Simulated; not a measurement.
# As_Na (0) in a 64-atom cell of NaAsF6 (R-3)

Wanted: the geometry of As_Na at charge 0 in NaAsF6 (R-3), and the states that it brings. We take a cell of 64 host atoms with 1 Na taken out and 1 As put in.

Program: an electronic-structure code. Level of theory: plane-wave PAW DFT, PBEsol; relaxation and single points of a defect supercell. Results are calculated unless marked as measured.

### 1. Set-up

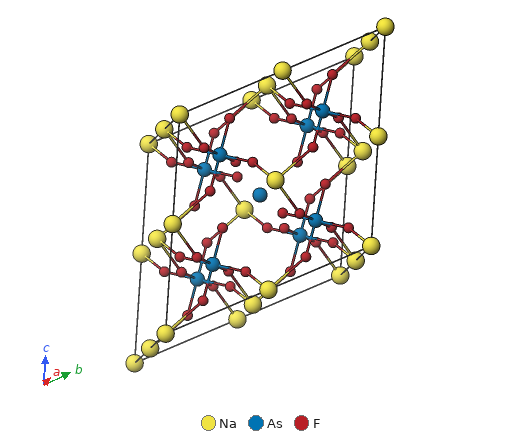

Start, viewed slightly off an axis; sodium yellow, arsenic blue, fluorine red. Bonds to atoms that aren't drawn are left out. Some periodic images of atoms are drawn too.

The cell holds 64 atoms: 7 Na, 9 As and 48 F. Cell: a = 11.316 Å, b = 11.316 Å, c = 11.316 Å, α = 56.8°, β = 56.8°, γ = 56.8°. It derives from NaAsF6 (space group R-3). Nearest the centre at fractional (0.250, 0.250, 0.750): As9 at 0.00 Å, F14 at 2.32 Å, F11 at 2.32 Å, F15 at 2.32 Å, F16 at 2.32 Å, F13 at 2.32 Å, F12 at 2.32 Å, F24 at 3.81 Å.

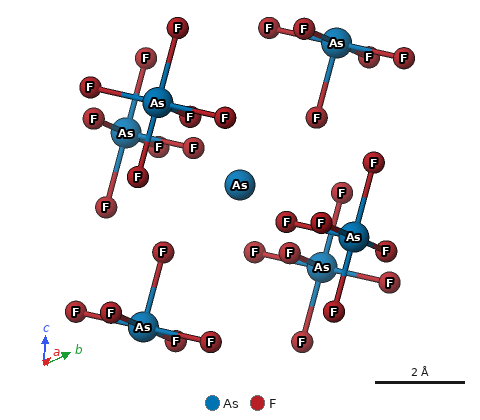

The atoms within 5 Å of the centre.

Screening for the image-charge correction: ε∞ = 1.84, ε0 = (3.75, 3.75, 3.97), from a response run on this crystal (DFPT, PBEsol) at that run's own cell.

The cell's shortest repeat is 10.8 Å.

The total moment is held at 2 μB.

### 2. Relaxing the atoms, PBEsol

Random displacements of about 0.05 Å break the site symmetry at the start, so that the relaxation can reach a distorted minimum if there is one. Forces are taken at one point at (¼, ¼, ¼). The moment is locked at 2 μB to get this spin state; other moments, where tried, are runs of their own.

Input file q0_M2.relax/input.yaml:

```yaml
crystal:
  lattice:
    - [5.38044056, 3.10639881, 9.45774258]
    - [-5.38044056, 3.10639881, 9.45774258]
    - [0.0, -6.21279762, 9.45774258]
  atoms:
    - { symbol: Na, position: [0.25, 0.25, 0.25] }
    - { symbol: As, position: [0.0, 0.0, 0.0] }
    - { symbol: F, position: [0.10462578, 0.447889, 0.34062263] }
    - { symbol: F, position: [0.447889, 0.34062263, 0.10462578] }
    - { symbol: F, position: [0.34062263, 0.10462578, 0.447889] }
    - { symbol: F, position: [0.39537422, 0.052111, 0.15937737] }
    - { symbol: F, position: [0.052111, 0.15937737, 0.39537422] }
    - { symbol: F, position: [0.15937737, 0.39537422, 0.052111] }
    - { symbol: As, position: [0.25, 0.25, 0.75] }
    - { symbol: As, position: [0.0, 0.0, 0.5] }
    - { symbol: F, position: [0.10462578, 0.447889, 0.84062263] }
    - { symbol: F, position: [0.447889, 0.34062263, 0.60462578] }
    - { symbol: F, position: [0.34062263, 0.10462578, 0.947889] }
    - { symbol: F, position: [0.39537422, 0.052111, 0.65937737] }
    - { symbol: F, position: [0.052111, 0.15937737, 0.89537422] }
    - { symbol: F, position: [0.15937737, 0.39537422, 0.552111] }
    - { symbol: Na, position: [0.25, 0.75, 0.25] }
    - { symbol: As, position: [0.0, 0.5, 0.0] }
    - { symbol: F, position: [0.10462578, 0.947889, 0.34062263] }
    - { symbol: F, position: [0.447889, 0.84062263, 0.10462578] }
    - { symbol: F, position: [0.34062263, 0.60462578, 0.447889] }
    - { symbol: F, position: [0.39537422, 0.552111, 0.15937737] }
    - { symbol: F, position: [0.052111, 0.65937737, 0.39537422] }
    - { symbol: F, position: [0.15937737, 0.89537422, 0.052111] }
    - { symbol: Na, position: [0.25, 0.75, 0.75] }
    - { symbol: As, position: [0.0, 0.5, 0.5] }
    - { symbol: F, position: [0.10462578, 0.947889, 0.84062263] }
    - { symbol: F, position: [0.447889, 0.84062263, 0.60462578] }
    - { symbol: F, position: [0.34062263, 0.60462578, 0.947889] }
    - { symbol: F, position: [0.39537422, 0.552111, 0.65937737] }
    - { symbol: F, position: [0.052111, 0.65937737, 0.89537422] }
    - { symbol: F, position: [0.15937737, 0.89537422, 0.552111] }
    - { symbol: Na, position: [0.75, 0.25, 0.25] }
    - { symbol: As, position: [0.5, 0.0, 0.0] }
    - { symbol: F, position: [0.60462578, 0.447889, 0.34062263] }
    - { symbol: F, position: [0.947889, 0.34062263, 0.10462578] }
    - { symbol: F, position: [0.84062263, 0.10462578, 0.447889] }
    - { symbol: F, position: [0.89537422, 0.052111, 0.15937737] }
    - { symbol: F, position: [0.552111, 0.15937737, 0.39537422] }
    - { symbol: F, position: [0.65937737, 0.39537422, 0.052111] }
    - { symbol: Na, position: [0.75, 0.25, 0.75] }
    - { symbol: As, position: [0.5, 0.0, 0.5] }
    - { symbol: F, position: [0.60462578, 0.447889, 0.84062263] }
    - { symbol: F, position: [0.947889, 0.34062263, 0.60462578] }
    - { symbol: F, position: [0.84062263, 0.10462578, 0.947889] }
    - { symbol: F, position: [0.89537422, 0.052111, 0.65937737] }
    - { symbol: F, position: [0.552111, 0.15937737, 0.89537422] }
    - { symbol: F, position: [0.65937737, 0.39537422, 0.552111] }
    - { symbol: Na, position: [0.75, 0.75, 0.25] }
    - { symbol: As, position: [0.5, 0.5, 0.0] }
    - { symbol: F, position: [0.60462578, 0.947889, 0.34062263] }
    - { symbol: F, position: [0.947889, 0.84062263, 0.10462578] }
    - { symbol: F, position: [0.84062263, 0.60462578, 0.447889] }
    - { symbol: F, position: [0.89537422, 0.552111, 0.15937737] }
    - { symbol: F, position: [0.552111, 0.65937737, 0.39537422] }
    - { symbol: F, position: [0.65937737, 0.89537422, 0.052111] }
    - { symbol: Na, position: [0.75, 0.75, 0.75] }
    - { symbol: As, position: [0.5, 0.5, 0.5] }
    - { symbol: F, position: [0.60462578, 0.947889, 0.84062263] }
    - { symbol: F, position: [0.947889, 0.84062263, 0.60462578] }
    - { symbol: F, position: [0.84062263, 0.60462578, 0.947889] }
    - { symbol: F, position: [0.89537422, 0.552111, 0.65937737] }
    - { symbol: F, position: [0.552111, 0.65937737, 0.89537422] }
    - { symbol: F, position: [0.65937737, 0.89537422, 0.552111] }
  host:
    repeats: [2, 2, 2]
    atoms:
      - { symbol: Na, position: [0.5, 0.5, 0.5] }
      - { symbol: As, position: [0.0, 0.0, 0.0] }
      # ... 6 more atoms of the perfect host
basis:
  ecutwfc: 420
  xc_grid: 2
hamiltonian:
  xc: pbesol
kpoints:
  mp_grid: { grid: [1, 1, 1], shift: [0.25, 0.25, 0.25] }
magnetization:
  spin_polarized: true
  initial_magnetization: 2
  spin_locking: { lock_magnetization: hard }
scf:
  occupations: { method: fixed }
  max_iter: 60
output:
  forces: true
  charged_corrections:
    epsilon: 1.84
    static_epsilon: [3.75, 3.75, 3.97]
    defect_position: [0.25, 0.25, 0.75]
relax:
  f_tol: 0.02
  max_steps: 80
  random_displacement: { amplitude: 0.05, seed: 6286 }
checkpoint:
  write: "../q0_M2.relax.run"
  compress: false
  write_wavefunctions: true
  write_every: 100000
```

Launch:

```bash
$ dft run input.yaml --threads 4 --pin off --max-ram 14131MiB --backend cpu --events-out ev --progress --plain --runs-dir out
```

Numbers of over 12 decimals in the logs are rounded to 6 here.

The log of the run:

```text
[... repeated set-up lines and file paths are left out, and long positions are rounded to six places ...]
Engine: dft, aarch64-unknown-linux-gnu
Pseudopotentials: kind: paw
Pseudopotential: Na, paw, valence charge 9, recommended cutoff 420 eV (normal), Na.paw
Pseudopotential: As, paw, valence charge 15, recommended cutoff 420 eV (normal), As.paw
Pseudopotential: F, paw, valence charge 7, recommended cutoff 420 eV (normal), F.paw
Functional definition: PBEsol
  exchange = pbesol_x
  correlation = pbesol_c
Crystal: 64 atoms, lattice volume = 948.449 Å³
Basis set: ecut = 420 eV, 18487 PW (Γ), exchange–correlation on 160×160×160 points (8 copies of the dense FFT grid, shifted against one another)
Bands: 332, of which v1, the nominal top of the filled ones, is band 267 counted from 1 (266 counted from 0)
Symmetry: 1 space group operations
k-points: 1
Non-local potential: Na, projectors of the file, l = 0: 3, l = 1: 2, l = 2: 1
Non-local potential: As, projectors of the file, l = 0: 2, l = 1: 2, l = 2: 3, l = 3: 1
Non-local potential: F, projectors of the file, l = 0: 2, l = 1: 2, l = 2: 1
PAW form: soft (Blöchl's): semilocal exchange-correlation on the pseudo side does not see the compensation charge
PAW frozen core: Na, regenerated for the run's functional, and the local potential with it (the file was generated under x = pbe(κ = 0.804, μ = 0.219515), c = pbe(β = 0.066725))
PAW frozen core: As, regenerated for the run's functional, and the local potential with it (the file was generated under x = pbe(κ = 0.804, μ = 0.219515), c = pbe(β = 0.066725))
PAW frozen core: F, regenerated for the run's functional, and the local potential with it (the file was generated under x = pbe(κ = 0.804, μ = 0.219515), c = pbe(β = 0.066725))
PAW one-centre angular grid: Na, 110 points (default); XC on 64 Gauss nodes
PAW one-centre angular grid: As, 590 points (default); XC on 64 Gauss nodes
PAW one-centre angular grid: F, 110 points (default); XC on 64 Gauss nodes
Initial density: superposition of atomic densities (chi_scale 0.1, normalization cell, long waves kept (reshape's long-wave potential 0.13 eV rms))
Starting moments: Σ|m| = 2 μB on 64 of 64 sites
Initial wavefunctions: pseudopotential atomic-orbital guess
Functional: x = pbesol(κ = 0.804, μ = 0.123457), c = pbesol(β = 0.046)
SCF iter   1: F=—  HF=-92107.953607 eV  |F-HF|=—  |Δ(HF+E_count)|=         —  Δρ=4.88e-2 (↑4.86e-2 ↓4.88e-2)  dr2=5.61e1  dr2_m=5.00e-1  M=2.000 μB ∫|m|=2.143 μB  β_m=0.30  ethr=3.10e-3  ⟨swp⟩=4.0  Hψ=2226  notcnv=0  defer=115
preconditioner: auto → Resta (q_TF=auto, 2.479 Å⁻¹)  ε∞=2.8  [insulator: Δε(μ)=0.113 eV  Ē_g=17.494 eV  n_scr=258 (ndim 8)  ℏωp=23.8 eV  f_vac=0.245  ε∞_Penn≈2.8]
spin=Collinear: Resta preconditioning applied to the charge; magnetization (m = ρ↑ − ρ↓) channel mixes plain (no charge-response kernel on spin).
SCF iter   2: F=—  HF=-92092.418365 eV  |F-HF|=—  |Δ(HF+E_count)|=    1.55e1  Δρ=3.07e-2 (↑3.00e-2 ↓3.07e-2)  dr2=2.28e1  dr2_m=2.32e-1  M=2.000 μB ∫|m|=2.116 μB  β_m=0.51  ethr=3.10e-3  ⟨swp⟩=3.0  Hψ=1267  notcnv=0  defer=117
SCF iter   3: F=—  HF=-92081.879532 eV  |F-HF|=—  |Δ(HF+E_count)|=    1.05e1  Δρ=8.65e-3 (↑8.45e-3 ↓8.65e-3)  dr2=2.74e0  dr2_m=8.25e-3  M=2.000 μB ∫|m|=2.097 μB  β_m=0.59  ethr=3.10e-3  ⟨swp⟩=2.5  Hψ=1534  notcnv=0  defer=120
SCF iter   4: F=—  HF=-92080.620529 eV  |F-HF|=—  |Δ(HF+E_count)|=    1.26e0  Δρ=2.97e-3 (↑2.97e-3 ↓2.97e-3)  dr2=3.56e-1  dr2_m=2.19e-3  M=2.000 μB ∫|m|=2.093 μB  β_m=0.63  ethr=5.14e-4  ⟨swp⟩=2.5  Hψ=1079  notcnv=0  defer=124
SCF iter   5: F=—  HF=-92080.547200 eV  |F-HF|=—  |Δ(HF+E_count)|=   7.33e-2  Δρ=1.81e-3 (↑1.81e-3 ↓1.50e-3)  dr2=9.02e-2  dr2_m=1.59e-3  M=2.000 μB ∫|m|=2.096 μB  β_m=0.63  ethr=6.67e-5  ⟨swp⟩=3.0  Hψ=965  notcnv=0  defer=126
SCF iter   6: F=—  HF=-92080.543396 eV  |F-HF|=—  |Δ(HF+E_count)|=   3.80e-3  Δρ=7.90e-4 (↑7.90e-4 ↓5.80e-4)  dr2=1.57e-2  dr2_m=6.22e-4  M=2.000 μB ∫|m|=2.093 μB  β_m=0.71  ethr=1.69e-5  ⟨swp⟩=2.5  Hψ=998  notcnv=0  defer=126
SCF iter   7: F=—  HF=-92080.548477 eV  |F-HF|=—  |Δ(HF+E_count)|=   5.08e-3  Δρ=6.13e-4 (↑6.13e-4 ↓3.06e-4)  dr2=5.52e-3  dr2_m=5.24e-4  M=2.000 μB ∫|m|=2.093 μB  β_m=0.59  ethr=2.95e-6  ⟨swp⟩=2.0  Hψ=1001  notcnv=0  defer=126
SCF iter   8: F=—  HF=-92080.548667 eV  |F-HF|=—  |Δ(HF+E_count)|=   1.90e-4  Δρ=1.00e-4 (↑1.00e-4 ↓9.05e-5)  dr2=2.92e-4  dr2_m=7.45e-6  M=2.000 μB ∫|m|=2.093 μB  β_m=0.76  ethr=1.03e-6  ⟨swp⟩=2.0  Hψ=1049  notcnv=0  defer=126
SCF iter   9: F=—  HF=-92080.549220 eV  |F-HF|=—  |Δ(HF+E_count)|=   5.53e-4  Δρ=7.17e-5 (↑7.17e-5 ↓5.17e-5)  dr2=9.76e-5  dr2_m=4.44e-6  M=2.000 μB ∫|m|=2.093 μB  β_m=0.68  ethr=5.47e-8  ⟨swp⟩=2.0  Hψ=968  notcnv=0  defer=126
SCF iter  10: F=—  HF=-92080.549251 eV  |F-HF|=—  |Δ(HF+E_count)|=   3.09e-5  Δρ=3.47e-5 (↑3.47e-5 ↓2.97e-5)  dr2=2.52e-5  dr2_m=7.07e-7  M=2.000 μB ∫|m|=2.093 μB  β_m=0.61  ethr=1.83e-8  ⟨swp⟩=3.0  Hψ=980  notcnv=0  defer=126
SCF iter  11: F=-92080.549269 eV  HF=-92080.549265 eV  |F-HF|=4.24e-6  |Δ(HF+E_count)|=   1.35e-5  Δρ=8.15e-6 (↑8.15e-6 ↓6.64e-6)  dr2=1.80e-6  dr2_m=5.55e-8  M=2.000 μB ∫|m|=2.093 μB  ethr=1.87e-9  ⟨swp⟩=3.0  Hψ=1726  notcnv=0
SCF 1 converged in 11 iterations: F = -92080.549269 eV  dr2 = 1.80e-6
  greatest PAW one-centre occupation: 1.000 electrons in one spin orbital (limit 2), on the As atom at site 49 (counted from 0), in its partial waves of l = 2
relax step   1: F+E_penalty+E_count = -92080.54926902 eV  Δ(F+E_penalty+E_count) = +0.000e0 eV  max|allowed force component| = 3.556e0 eV/Å  Δτ_max = 0.0000 Å  (11 SCF iters, dr2 threshold 1.00e-5 eV, accepted)
[... the SCF cycles and remarks between the steps are left out from here to the last step ...]
relax step   2: F+E_penalty+E_count = -92081.54362518 eV  Δ(F+E_penalty+E_count) = -9.944e-1 eV  max|allowed force component| = 2.111e0 eV/Å  Δτ_max = 0.0939 Å  (6 SCF iters, dr2 threshold 1.00e-4 eV, accepted)
relax step   3: F+E_penalty+E_count = -92082.09232282 eV  Δ(F+E_penalty+E_count) = -5.487e-1 eV  max|allowed force component| = 4.258e-1 eV/Å  Δτ_max = 0.1879 Å  (7 SCF iters, dr2 threshold 1.00e-4 eV, accepted)
relax step   4: F+E_penalty+E_count = -92082.32346137 eV  Δ(F+E_penalty+E_count) = -2.311e-1 eV  max|allowed force component| = 5.381e-1 eV/Å  Δτ_max = 0.2000 Å  (8 SCF iters, dr2 threshold 1.13e-5 eV, accepted)
relax step   5: F+E_penalty+E_count = -92082.44417353 eV  Δ(F+E_penalty+E_count) = -1.207e-1 eV  max|allowed force component| = 6.293e-1 eV/Å  Δτ_max = 0.1942 Å  (7 SCF iters, dr2 threshold 1.81e-5 eV, accepted)
relax step   6: F+E_penalty+E_count = -92082.50046160 eV  Δ(F+E_penalty+E_count) = -5.629e-2 eV  max|allowed force component| = 2.070e-1 eV/Å  Δτ_max = 0.0703 Å  (6 SCF iters, dr2 threshold 1.00e-4 eV, accepted)
relax step   7: F+E_penalty+E_count = -92082.52787082 eV  Δ(F+E_penalty+E_count) = -2.741e-2 eV  max|allowed force component| = 6.539e-2 eV/Å  Δτ_max = 0.2000 Å  (7 SCF iters, dr2 threshold 4.63e-6 eV, accepted)
relax step   8: F+E_penalty+E_count = -92082.53789596 eV  Δ(F+E_penalty+E_count) = -1.003e-2 eV  max|allowed force component| = 6.915e-2 eV/Å  Δτ_max = 0.0430 Å  (7 SCF iters, dr2 threshold 4.27e-7 eV, accepted)
relax step   9: F+E_penalty+E_count = -92082.54022303 eV  Δ(F+E_penalty+E_count) = -2.327e-3 eV  max|allowed force component| = 3.713e-2 eV/Å  Δτ_max = 0.0276 Å  (6 SCF iters, dr2 threshold 4.77e-7 eV, accepted)
relax step  10: F+E_penalty+E_count = -92082.54225477 eV  Δ(F+E_penalty+E_count) = -2.032e-3 eV  max|allowed force component| = 3.228e-2 eV/Å  Δτ_max = 0.0527 Å  (8 SCF iters, accepted)
relax step  11: F+E_penalty+E_count = -92082.54286145 eV  Δ(F+E_penalty+E_count) = -6.067e-4 eV  max|allowed force component| = 3.263e-2 eV/Å  Δτ_max = 0.0224 Å  (7 SCF iters, accepted)
relax step  12: F+E_penalty+E_count = -92082.54298310 eV  Δ(F+E_penalty+E_count) = -1.216e-4 eV  max|allowed force component| = 1.996e-2 eV/Å  Δτ_max = 0.0137 Å  (5 SCF iters, dr2 threshold 8.04e-7 eV, accepted)
iter 1 solved again at ethr=6.08e-11 eV; its pass at ethr=3.10e-3 eV (dr2=3.25e-7 eV) is discarded
SCF iter   1: F=—  HF=-92082.542983 eV  |F-HF|=—  |Δ(HF+E_count)|=         —  Δρ=3.60e-6 (↑3.60e-6 ↓3.46e-6)  dr2=3.25e-7  dr2_m=4.65e-9  M=2.000 μB ∫|m|=2.053 μB  β_m=0.30  ethr=6.08e-11  ⟨swp⟩=1.0  Hψ=1643  notcnv=0  defer=117
SCF iter   2: F=—  HF=-92082.542983 eV  |F-HF|=—  |Δ(HF+E_count)|=  9.90e-10  Δρ=2.14e-6 (↑2.14e-6 ↓2.00e-6)  dr2=1.30e-7  dr2_m=2.56e-9  M=2.000 μB ∫|m|=2.053 μB  β_m=0.49  ethr=6.08e-11  ⟨swp⟩=2.0  Hψ=804  notcnv=0  defer=117
SCF iter   3: F=-92082.542983 eV  HF=-92082.542983 eV  |F-HF|=1.92e-8  |Δ(HF+E_count)|=   5.17e-8  Δρ=8.91e-7 (↑8.91e-7 ↓8.37e-7)  dr2=3.03e-8  dr2_m=4.50e-10  M=2.000 μB ∫|m|=2.053 μB  ethr=1.87e-11  ⟨swp⟩=3.0  Hψ=1708  notcnv=0
SCF 13 converged in 3 iterations: F = -92082.542983 eV  dr2 = 3.03e-8
relax step  13: F+E_penalty+E_count = -92082.54298320 eV  Δ(F+E_penalty+E_count) = -1.064e-7 eV  max|allowed force component| = 1.988e-2 eV/Å  Δτ_max = 0.0000 Å  (3 SCF iters, accepted)
NSCF: frozen V_eff on 1 k-points
the band table was solved once a step of the walk had ended and its energy, with any forces and stress, was formed, with the checks that follow a solve (2563 applications of the Hamiltonian). They found nothing against the state; [...]
SCF converged after 3 iterations
Magnetization: 2.0000 μB (268.0000 up, 266.0000 down)
Absolute magnetization: 2.0389 μB (∫|ρ↑−ρ↓|, with the PAW one-centre terms)
Spin contamination: 0.0028 ħ² per cell (⟨S²⟩ above its minimum at these occupations)
Per-site moments (μB) at R_I (Å): [(2.453587312689466e-5, 0.949156), (0.00245669, 0.716269), (0.00294854, 0.725495), [... 61 left out ...]
Free energy (F): -92082.542983 eV
Harris-Foulkes:  -92082.542983 eV  (|F-HF|=1.92e-8)
Internal energy: -92082.542983 eV  (E = F + TS)
E sigma→0 (E₀):  -92082.542983 eV
Fermi energy:    3.217006 (↑ 3.217006, ↓ -0.695444) eV
--- Per-component energies (eV) ---
  E_band       = -7581.049340
  E_kinetic    = 11663.289014
  E_local      = -68186.559258  (includes V_loc(G=0)·N_el)
  E_nonlocal   = -1592.168846
  E_hartree    = 28949.993737
  E_xc         = -4716.149281
  E_vxc        = -5885.712089  (∫ρ·V_xc dr)
  E_paw        = -27285.115251  (= ΣΔE_a)
  E_vpaw       = -1479.983498  (= ΣTr[D̂ρ^β])
  E_aug_tail   = 0.097642  (compensation charges beyond the density's cutoff)
  E_ewald      = -30927.048701
  E_core_change = 11.117961  (= ΣΔE_core)
  E_smearing   = -0.000000  (= −TS)
  E_closure    = 0.000000  (closes the sum)
  Σ components = -92082.542983   (vs F -92082.542983, Δ=0.00e0)
--- Forces (eV/Å), atoms counted from 1 ---
  atom   1  Na    -0.00025678    -0.00233271     0.00307559
  atom   2  As    -0.00682701    -0.00097140    -0.00447256
  [... 6 atoms left out ...]
  atom   9  As    -0.00591447     0.01988440    -0.00897423
  [... 1 atom left out ...]
  atom  11  F      0.00093733    -0.00520169     0.00077987
  atom  12  F     -0.00446271    -0.00005000    -0.00271935
  atom  13  F     -0.00193391    -0.00236835    -0.00056135
  atom  14  F      0.00097822     0.00028147     0.00220835
  atom  15  F      0.00075195    -0.00240455     0.00183083
  atom  16  F     -0.00232303    -0.00697996     0.00119471
  [... 19 atoms left out ...]
  atom  36  F      0.00197396    -0.00071114    -0.00116851
  [... 2 atoms left out ...]
  atom  39  F      0.00185900    -0.00153977    -0.00062734
  [... 19 atoms left out ...]
  atom  59  F     -0.00230805     0.00074000     0.00013844
  [... 5 atoms left out ...]
  max |Σ_I F_I| component: 2.63e-4 eV/Å
--- Band table (eV) ---
  k-point 0 ↑: bands = ["-47.4860", "-47.4738", "-47.4471", "-47.4469", [... 324 left out ...] "13.5925", "13.6980", "13.7311", "13.8233"]
  k-point 0 ↓: bands = ["-47.4860", "-47.4738", "-47.4471", "-47.4468", [... 324 left out ...] "13.6480", "13.7525", "13.7675", "13.8483"]
--- Relaxed structure (13 steps of the walk, 13 accepted, 0 SCFs on fresh bases) ---
  F+E_penalty+E_count = -92082.54298320 eV   max|allowed force component| = 1.988e-2 eV/Å
  atoms:
    - { symbol: Na, position: [0.250046, 0.249421, 0.250398] }
    - { symbol: As, position: [-0.022507, -0.004858, 0.012274] }
    [... 6 atoms left out ...]
    - { symbol: As, position: [0.249530, 0.250060, 0.750985] }
    [... 1 atom left out ...]
    - { symbol: F, position: [0.124119, 0.437434, 0.828446] }
    - { symbol: F, position: [0.508484, 0.324535, 0.586337] }
    - { symbol: F, position: [0.327374, 0.089603, 1.007182] }
    - { symbol: F, position: [0.375449, 0.062732, 0.672157] }
    - { symbol: F, position: [-0.006009, 0.171821, 0.914524] }
    - { symbol: F, position: [0.173670, 0.409070, 0.492154] }
    [... 19 atoms left out ...]
    - { symbol: F, position: [0.965029, 0.327818, 0.095153] }
    [... 2 atoms left out ...]
    - { symbol: F, position: [0.534512, 0.171406, 0.405114] }
    [... 19 atoms left out ...]
    - { symbol: F, position: [0.577808, 0.940091, 0.861984] }
    [... 5 atoms left out ...]
```

Run time: 4.5 min. Hardware: 4 threads of Arm Neoverse V2, shared host; peak memory 3.5 GiB.

[end of part 1 of 2]

[Logs are printed without paths, hosts, clocks, repeated set-up lines and the standing remarks that a program may print on its own settings, such as how far it seeks lower states.]

[Hosts, paths, dates, database ids (printed as entryN), source tags and the programs' standing remarks are cut or masked in the printed files.]

[A defect's name tells the site on which it was built; relaxed atoms can leave that site.]

[For some hosts the program warned that the k-mesh of the response run may be too coarse for force constants and the static dielectric constant; such warnings are not shown here.]
